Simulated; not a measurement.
MnCuO2 (Crednerite), space group C2/m: site moment.

Level of theory: PBE with U = 4 eV on Mn d and U = 6 eV on Cu d; plane-wave spin-polarised DFT, collinear, PAW, self-consistent single point; PAW set soft_1. Settings: cutoff 420 eV, 10×10×2 k-mesh, Fermi-Dirac occupations, smearing width 0.05 eV, search for lower states off, initial order antiferro q=(0,0,1/2) +-+-, supercell matrix ([1, 0, 0], [0, 1, 0], [0, 0, 2]), start orbitals matrices of the lowest run, PAW set soft 1, starting moments 4.5 -4.5 1 -1 0 0 0 0 μB. The program's warnings: symmetry narrowed by occupation matrices. Functional: PBE with U = 4 eV on Mn d and U = 6 eV on Cu d. The state is antiferromagnetic and need not be the lowest. The cell is a database entry; whether it is the phase that this substance takes at low temperature was not checked, so the results belong to this structure alone. The program's own search for lower states was off in the run that this rests on.

The database entry behind the starting cell differs from later determinations by our own check (a about 1 % short, old inner coordinates), so it need not match the best structure at ambient conditions.

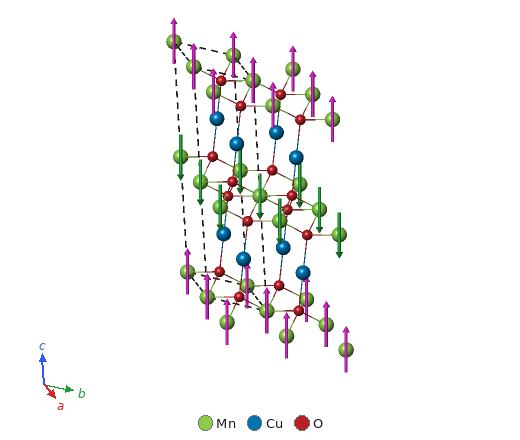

Site moment as arrows, the longest 3.10 μB. Up and down stand for the sign. Arrows give size and sign along the axis of quantisation, drawn up and down the page. The two directions have two colours. Bonds to atoms that aren't drawn are left out. 2×2×1 cells are drawn. Some periodic images of atoms are drawn too.

Q: Describe the result.

Of the site moment by atom, the largest in size is 3.10 μB, on Mn1. Opposed moments of equal size cancel, so the cell has no net moment. Symmetry leaves 3 kinds of site among the 8 atoms, and equivalent atoms carry values of equal size.

Cost of the run (SCF, PBE+U, spin-polarised, MnCuO2, 8 atoms, k-mesh 10×10×2, cutoff 420 eV): 28 s of wall time on 4 threads of Arm Neoverse V1, shared host.

[Hosts, paths, dates, database ids (printed as entryN), source tags and the programs' standing remarks are cut or masked in the printed files.]

[Where a cell is said to come from a database of computed structures, the database is the Materials Project.]
